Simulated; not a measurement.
# Single-point calculation, with input and output: Ti$_{19}$Sn (part 1 of 2)

The run: single-point calculation of Ti$_{19}$Sn (slab, 20 atoms in the cell). Method and program: DFT PBEsol, scalar-relativistic, plane waves, PAW, no spin polarisation.

The structure derives from an entry of the Crystallography Open Database. It belongs to a series of runs on one base structure; here: Sn in place of Ti. Figures and captions count atoms from 1; the log counts them from 0 in places.

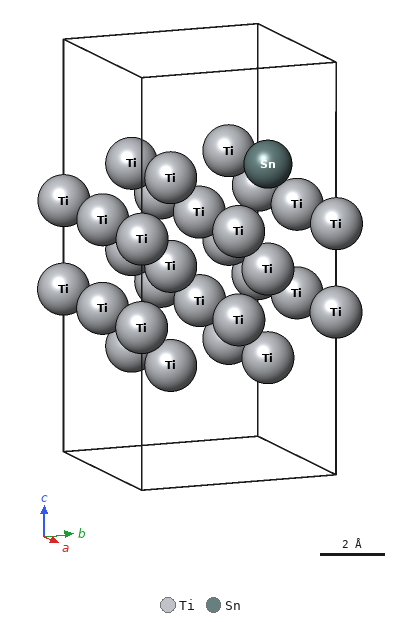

The input geometry (spheres-only view of the cell of the calculation, with the vacuum cut short, seen slightly off an axis). An atom can appear more than once, as a periodic image.

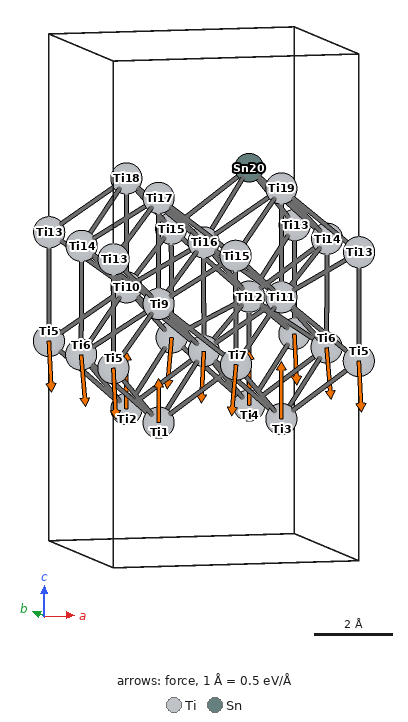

Forces on the atoms as orange arrows (ball-and-stick view of the cell of the calculation, with the vacuum cut short, seen slightly off an axis; atoms are numbered from 1 in the order of the input); the smallest are left out. The largest act on Ti2, Ti3 (0.76 eV/Å); Ti4 (0.72 eV/Å); Ti5, Ti6, Ti7, Ti8 (0.69 eV/Å); Ti1 (0.58 eV/Å). The geometry is not a stationary point of this energy.

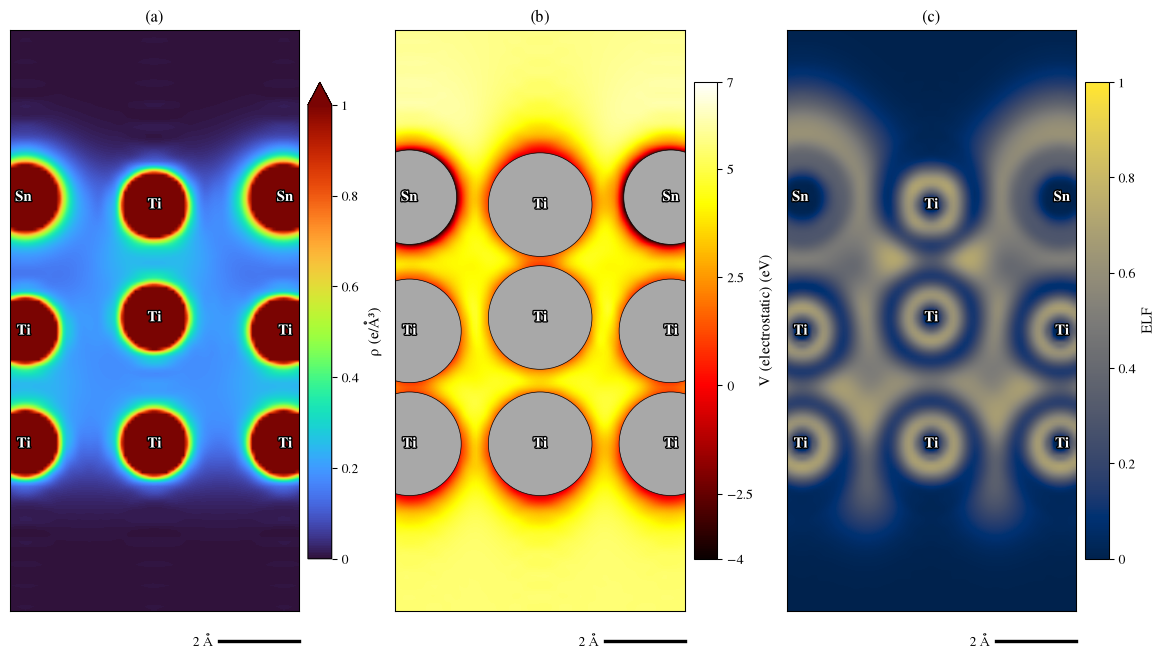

(a) valence electron density; (b) electrostatic potential energy of an electron; (c) electron localisation function on the (010) plane of the calculation cell, a cut from vacuum to vacuum. Grey discs, where drawn, cover atomic cores. Ti–Ti (2.83 Å): ρ is about 0.25 e/Å³ halfway; the ELF is about 0.30 at the midpoint; no shared electron pair. The density dies away to nearly zero in the vacuum. The strong features right at Ti lie inside the PAW spheres (semicore, d or f shells) and say nothing about bonding. Core electrons are frozen (PAW), so the fields are smoothed inside the atomic spheres.

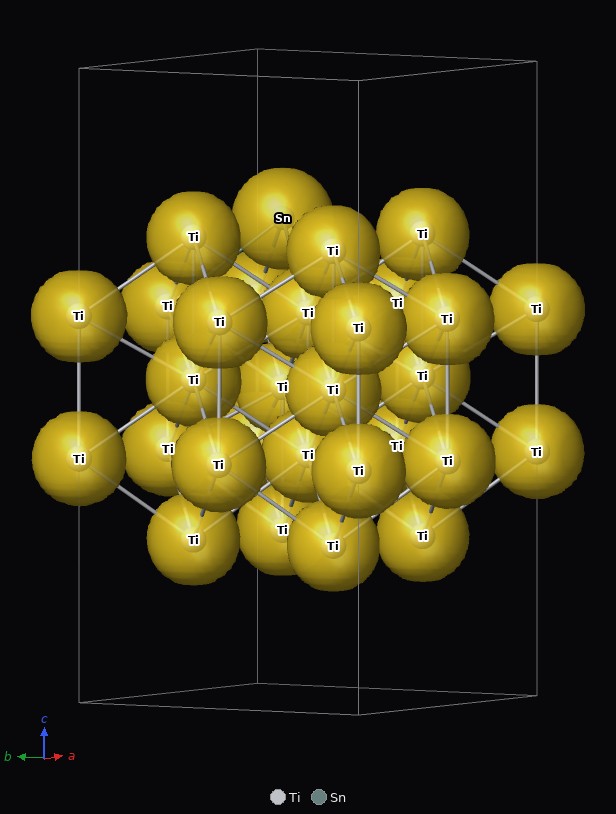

Isosurface of the valence pseudo-density at 0.5 e/Å³ (yellow), seen at an oblique angle. Sticks mark near contacts. At this value the density breaks into separate islands; it holds about 75 % of the electrons treated as valence (semicore included). It is pinched off along the Ti–Ti (2.61 Å), Ti–Sn (2.90 Å), Ti–Ti (2.66 Å) and Ti–Ti (2.73 Å) contacts. On the grid the lowest density along these lines, outside the cores, is 0.25 e/Å³ (Ti–Ti, 2.61 Å), 0.21 e/Å³ (Ti–Sn, 2.90 Å), 0.24 e/Å³ (Ti–Ti, 2.66 Å) and 0.21 e/Å³ (Ti–Ti, 2.73 Å).

The input and output of the run follow.

Input file:
```yaml
crystal:
  lattice:
    - [6.564, 0.0, 0.0]
    - [0.0, 6.564, 0.0]
    - [0.0, 0.0, 24.5639999405]
  atoms:
    - { symbol: Ti, position: [0.25, 0.25, 0.3663898397] }
    - { symbol: Ti, position: [0.25, 0.75, 0.3663898397] }
    - { symbol: Ti, position: [0.75, 0.25, 0.3663898397] }
    - { symbol: Ti, position: [0.75, 0.75, 0.3663898397] }
    - { symbol: Ti, position: [0.0, 0.0, 0.4331949198] }
    - { symbol: Ti, position: [0.0, 0.5, 0.4331949198] }
    - { symbol: Ti, position: [0.5, 0.0, 0.4331949198] }
    - { symbol: Ti, position: [0.5, 0.5, 0.4331949198] }
    - { symbol: Ti, position: [0.25, 0.25, 0.4920782435] }
    - { symbol: Ti, position: [0.25, 0.75, 0.4953811523] }
    - { symbol: Ti, position: [0.75, 0.25, 0.4953811523] }
    - { symbol: Ti, position: [0.75, 0.75, 0.4817376419] }
    - { symbol: Ti, position: [0.0015404207, 0.0015404207, 0.5483668012] }
    - { symbol: Ti, position: [0.0015404207, 0.4984595793, 0.5483668012] }
    - { symbol: Ti, position: [0.4984595793, 0.0015404207, 0.5483668012] }
    - { symbol: Ti, position: [0.4984595793, 0.4984595793, 0.5483668012] }
    - { symbol: Ti, position: [0.25, 0.25, 0.6043829714] }
    - { symbol: Ti, position: [0.25, 0.75, 0.6107083323] }
    - { symbol: Ti, position: [0.75, 0.25, 0.6107083323] }
    - { symbol: Sn, position: [0.75, 0.75, 0.618315446] }
basis:
  ecutwfc: 420.0
  fft_grid_basis: typed
kpoints:
  mp_grid: { grid: [9, 9, 1] }
hamiltonian:
  xc: pbesol
  pseudopotentials: { kind: paw }
scf:
  occupations: { method: gaussian, width: 0.1 }
output:
  forces: true
  eigenvalues: true
  band_densities:
    - { e_range: [-2.0, -1.0] }
    - { e_range: [-1.0, -0.5] }
    - { e_range: [-0.5, -0.25] }
    - { e_range: [-0.25, 0.0] }
    - { e_range: [0.0, 0.25] }
    - { e_range: [0.25, 0.5] }
    - { e_range: [0.5, 1.0] }
    - { e_range: [1.0, 1.5] }
  band_residual_tolerance: 1.0e-05
  write_potential: true
  elf: true
  write_density: true
  volumetric_format: npy
efield:
  axis: 3
  dipole_correction: true
  ramp_width: 0.04
checkpoint:
  read: start.run
  write: ck
  compress: false
  write_wavefunctions: false
  write_every: 100000
```

Run as:
```bash
dft run input.yaml --threads 4 --pin off --max-ram 8847MiB --backend cpu --events-out ev --progress --plain --runs-dir out
```

The program's output:
```
Engine: dft, aarch64-unknown-linux-gnu
Pseudopotentials: kind: paw
Pseudopotential: Ti, paw, valence charge 12, recommended cutoff 420 eV (normal), Ti.paw
Pseudopotential: Sn, paw, valence charge 14, recommended cutoff 420 eV (normal), Sn.paw
Functional definition: PBEsol
  exchange = pbesol_x
  correlation = pbesol_c
Crystal: 20 atoms, lattice volume = 1058.367 Å³
Basis set: ecut = 420 eV, 20663 PW (Γ), exchange–correlation on 90×90×360 points (8 copies of the dense FFT grid, shifted against one another)
Bands: 146, of which v1, the nominal top of the filled ones, is band 121 counted from 1 (120 counted from 0)
Symmetry: 8 space group operations
Space group: P4mm (ITA 99), of the structure as read, at distance tolerance 1.0e-4 Å
k-points: 15 of 81
Non-local potential: Ti, projectors of the file, l = 0: 3, l = 1: 2, l = 2: 3, l = 3: 1
Non-local potential: Sn, projectors of the file, l = 0: 2, l = 1: 2, l = 2: 2, l = 3: 2
PAW form: soft (Blöchl's): semilocal exchange-correlation on the pseudo side does not see the compensation charge
PAW frozen core: Ti, regenerated for the run's functional, and the local potential with it (the file was generated under x = pbe(κ = 0.804, μ = 0.2195149727645171), c = pbe(β = 0.06672455060314922))
PAW frozen core: Sn, regenerated for the run's functional, and the local potential with it (the file was generated under x = pbe(κ = 0.804, μ = 0.2195149727645171), c = pbe(β = 0.06672455060314922))
PAW one-centre angular grid: Ti, 590 points (default); XC on 64 Gauss nodes
PAW one-centre angular grid: Sn, 590 points (default); XC on 64 Gauss nodes
Initial density: read from a saved state, or passed on in memory by an earlier SCF of this step, an earlier step, the calling program or the single point that the run made first
Stability of the state it starts from, as read at its close in the unpolarized treatment: not read negative (Ritz values of 1 − χ₀K, real part plus size of imaginary part, from 1.1 to 2.0, by its mixing steps under the symmetry group of the SCF that read it)
Initial wavefunctions: pseudopotential atomic-orbital guess
Functional: x = pbesol(κ = 0.804, μ = 0.12345679012345678), c = pbesol(β = 0.046)
iter 1 solved again at ethr=2.97e-6 eV; its pass at ethr=3.10e-3 eV (dr2=7.19e-3 eV) is discarded
```

Cost: the run behind this (20 atoms in its input) took 3.9 min of wall time on 4 threads of Arm Neoverse V2, with a peak memory of 5.2 GiB. The host was shared, and the program was a development build.
